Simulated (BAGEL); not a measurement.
# SiH3Cl (chlorosilane) at B3LYP/aug-cc-pVDZ (density fitting with qzvpp-jkfit)

Aim: the energy change on altering one bond length of SiH3Cl (chlorosilane) at B3LYP/aug-cc-pVDZ (density fitting with qzvpp-jkfit), from 2 runs. 

Program for the calculation: BAGEL 1.2.2.

19 further runs of the same task are left out: 4 that didn't finish, 15 set aside as unsound or not needed.

**The experiment to reproduce.**

From NIST CCCBDB, for the gas: dipole moment 1.31 D.

The runs below are set against these values where they give the same quantity.

### 1 The molecule

SiH3Cl: 5 atoms, total charge 0, spin state singlet. As SMILES, `[SiH3]Cl`. Geometry: relaxed at PBE0-D4/def2-TZVP.

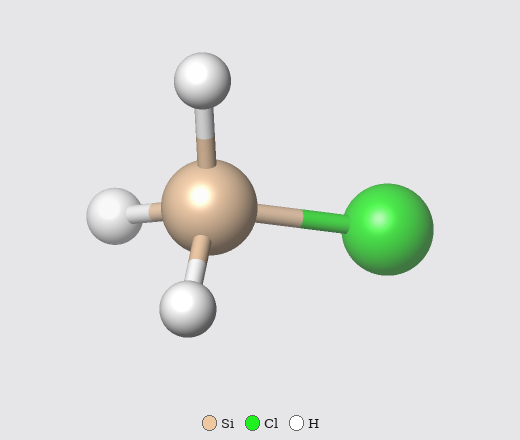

The structure, seen from a chosen angle (silicon light orange, chlorine green, hydrogen white).

### 2 The energy at B3LYP/aug-cc-pVDZ (density fitting with qzvpp-jkfit)

The input, input.json:

```json
{ "bagel": [

{
  "title": "molecule",
  "basis": "aug-cc-pvdz.json",
  "df_basis": "qzvpp-jkfit",
  "angstrom": true,
  "geometry": [
    { "atom": "Si", "xyz": [      -0.112000,       0.018600,      -0.030900 ] },
    { "atom": "Cl", "xyz": [       1.838300,      -0.513500,       0.329900 ] },
    { "atom": "H", "xyz": [      -0.950900,      -0.488300,       1.079100 ] },
    { "atom": "H", "xyz": [      -0.534700,      -0.585700,      -1.314900 ] },
    { "atom": "H", "xyz": [      -0.190800,       1.495400,      -0.104700 ] }
  ]
},

{ "title": "ks", "xc_func": "b3lyp" },

{ "title": "print", "file": "orbitals.molden", "orbitals": true }

]}
```

The basis set aug-cc-pVDZ is read from a file made from the Basis Set Exchange's data (not shown).

The run is started by

```console
BAGEL_NUM_THREADS=1 BAGEL input.json > input.out
```

Output:

```text
* using 1 threads per process

  ===============================================================
  ===============================================================

  *** Geometry ***

  { "atom" : "Si", "xyz" : [     -0.211649,      0.035149,     -0.058393 ] },
  { "atom" : "Cl", "xyz" : [      3.473884,     -0.970374,      0.623421 ] },
  { "atom" : "H", "xyz" : [     -1.796941,     -0.922753,      2.039203 ] },
  { "atom" : "H", "xyz" : [     -1.010437,     -1.106813,     -2.484801 ] },
  { "atom" : "H", "xyz" : [     -0.360560,      2.825896,     -0.197854 ] },

  Number of auxiliary basis functions:      310

  Since a DF basis is specified, we compute 2- and 3-index integrals:
    o Being stored without compression. Storage requirement is 0.016 GB

  Number of basis functions:       81
  Number of electrons      :       34

    * METHOD: MOLECULE                             0.10

  *** Kohn-Sham DFT ***

    * Removing 7024 points whose weight is below 1.00e-10
    * Grid points: 67506

  === Nuclear Repulsion ===
    86.3372182166

       - DIIS with orbital gradients will be used.

  === KS iteration (b3lyp / aug-cc-pvdz.json) ===
      0       -732.83151062          0.10857697           0.21
      1       -732.46000405          0.09555426           0.20
      2       -731.08336587          0.07919976           0.19
      3       -746.56495857          0.09497870           0.20
      4       -750.99497000          0.03515548           0.19
      5       -751.33320470          0.02393685           0.19
      6       -751.55294454          0.00630227           0.19
      7       -751.56882389          0.00250635           0.20
      8       -751.57099768          0.00071887           0.20
      9       -751.57127953          0.00004189           0.19
     10       -751.57128080          0.00000578           0.18
     11       -751.57128082          0.00000103           0.19
     12       -751.57128082          0.00000017           0.18
     13       -751.57128082          0.00000005           0.18
     14       -751.57128082          0.00000003           0.18
     15       -751.57128082          0.00000001           0.18
    * SCF iteration converged.

    * Permanent dipole moment:
           (    0.516309,    -0.140918,     0.095571) a.u.

    * METHOD: KS                                   3.35

    * METHOD: PRINT                                0.02

  ===============================================================
```

Wall time 3.6 s (1 thread of Arm Neoverse V1, shared host); peak memory 0.27 GiB.

### 3 The distorted shape at the same level

The input, input.json:

```json
{ "bagel" : [

{
  "title" : "molecule",
  "basis" : "aug-cc-pvdz.json",
  "df_basis" : "qzvpp-jkfit",
  "angstrom" : true,
  "geometry" : [
    { "atom" : "Si", "xyz" : [   -0.017442,   -1.753530,    0.057658 ] },
    { "atom" : "Cl", "xyz" : [    1.932858,   -2.285630,    0.418458 ] },
    { "atom" : "H", "xyz" : [   -0.856342,   -2.260430,    1.167658 ] },
    { "atom" : "H", "xyz" : [   -0.440142,   -2.357830,   -1.226342 ] },
    { "atom" : "H", "xyz" : [   -0.190800,    1.495400,   -0.104700 ] }
  ]
},
{ "title" : "ks", "xc_func" : "b3lyp" },
{ "title" : "print", "file" : "orbitals.molden", "orbitals" : true }

]}
```

The basis set aug-cc-pVDZ is read from a file made from the Basis Set Exchange's data (not shown).

The run is started by

```console
BAGEL_NUM_THREADS=1 BAGEL input.json > input.out
```

Output:

```text
* using 1 threads per process

  ===============================================================
  ===============================================================

  *** Geometry ***

  { "atom" : "Si", "xyz" : [     -0.032961,     -3.313691,      0.108958 ] },
  { "atom" : "Cl", "xyz" : [      3.652572,     -4.319215,      0.790771 ] },
  { "atom" : "H", "xyz" : [     -1.618252,     -4.271594,      2.206554 ] },
  { "atom" : "H", "xyz" : [     -0.831748,     -4.455653,     -2.317451 ] },
  { "atom" : "H", "xyz" : [     -0.360560,      2.825896,     -0.197854 ] },

  Number of auxiliary basis functions:      310

  Since a DF basis is specified, we compute 2- and 3-index integrals:
    o Being stored without compression. Storage requirement is 0.016 GB

  Number of basis functions:       81
  Number of electrons      :       34

    * METHOD: MOLECULE                             0.10

  *** Kohn-Sham DFT ***

    * Removing 6131 points whose weight is below 1.00e-10
    * Grid points: 68399

  === Nuclear Repulsion ===
    82.3809961445

       - DIIS with orbital gradients will be used.

  === KS iteration (b3lyp / aug-cc-pvdz.json) ===
      0       -732.44114207          0.09447403           0.20
      1       -733.18863944          0.08653566           0.19
      2       -731.67686045          0.07865541           0.19
      3       -749.55547611          0.05940275           0.19
      4       -751.06863259          0.02528347           0.19
      5       -751.05647088          0.01670708           0.19
      6       -751.26935143          0.01547571           0.19
      7       -751.37245660          0.00996660           0.19
      8       -751.36148025          0.00823133           0.19
      9       -751.38676820          0.00600146           0.19
     10       -751.38966470          0.00568659           0.19
     11       -751.40592756          0.00312064           0.19
     12       -751.41104972          0.00142462           0.19
     13       -751.41223613          0.00033596           0.19
     14       -751.41227052          0.00020770           0.19
     15       -751.41229907          0.00001038           0.19
     16       -751.41229912          0.00000618           0.19
     17       -751.41229914          0.00000092           0.19
     18       -751.41229914          0.00000014           0.19
     19       -751.41229914          0.00000008           0.19
     20       -751.41229914          0.00000004           0.19
     21       -751.41229914          0.00000001           0.19
    * SCF iteration converged.

    * Permanent dipole moment:
           (    0.282836,     0.920963,     0.011739) a.u.

    * METHOD: KS                                   4.46

    * METHOD: PRINT                                0.02

  ===============================================================
```

Run time: 4.8 s. Hardware: 1 thread of Arm Neoverse V1, shared host; peak memory 0.27 GiB.

### 4 Results

Level: B3LYP/aug-cc-pVDZ (density fitting with qzvpp-jkfit).

```
                                                          quantity          value
                                         first shape: total energy  -751.57128 Eh
                                        first shape: dipole moment         1.38 D
                                          first shape: HOMO energy       -8.77 eV
                                          first shape: LUMO energy       -0.65 eV
                                        first shape: HOMO–LUMO gap        8.12 eV
                                     distorted shape: total energy  -751.41230 Eh
                                    distorted shape: dipole moment         2.45 D
                                      distorted shape: HOMO energy       -6.62 eV
                                      distorted shape: LUMO energy       -4.26 eV
                                    distorted shape: HOMO–LUMO gap        2.36 eV
energy change with the Si1–H5 bond stretched from 1.481 to 3.258 Å       4.326 eV
```

In words: One bond (distorted shape) is far stretched, which a spin-restricted single reference describes badly; a broken-symmetry solution may lie lower. With the Si1–H5 bond stretched from 1.481 to 3.258 Å the energy rises by 4.33 eV (417 kJ/mol). The first shape isn't relaxed at this level, so the change isn't measured from a minimum. A restricted reference can't describe the breaking bond well at this length. Experiment gives 1.31 D for the dipole moment (NIST CCCBDB), so the computed value is 0.07 D (5 %) too high.
